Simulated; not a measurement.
# MnIn₂S₄: crystal structure

MnIn₂S₄ in the cubic space group Fd3̄m, a = 10.641 Å. The picture shows the structure after relaxing cell and atoms with PBEsol.

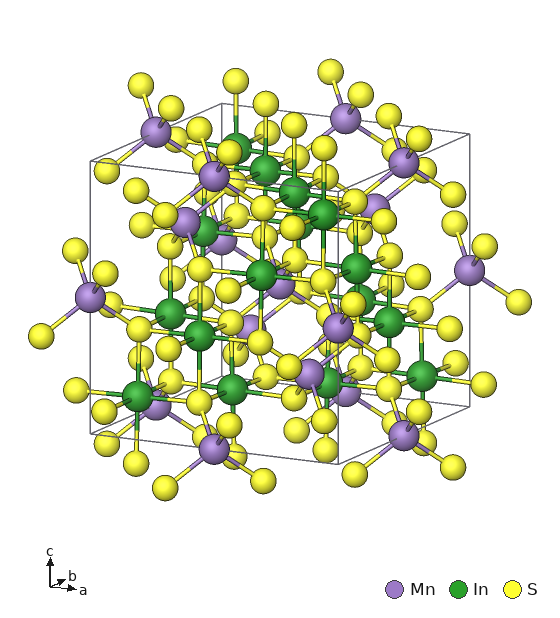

The frame is the conventional cell. Atoms beyond the cell are drawn where they complete the neighbours of those inside.

**How many S atoms surround each Mn, and how are they arranged?** Four S, at the corners of a regular tetrahedron, 2.39 Å away.

**By how many S atoms is In surrounded, and in which shape?** Six S, at the corners of an octahedron, 2.61 Å away.

**And seen from S: to which atoms is it bound?** To three In and one Mn.

Run time: 4.7 min on 4 threads of Arm Neoverse V1, shared host (cell relaxation, PBEsol, spin-polarised, MnIn2S4, 14 atoms, k-mesh 4×4×4, cutoff 1306.1 eV).
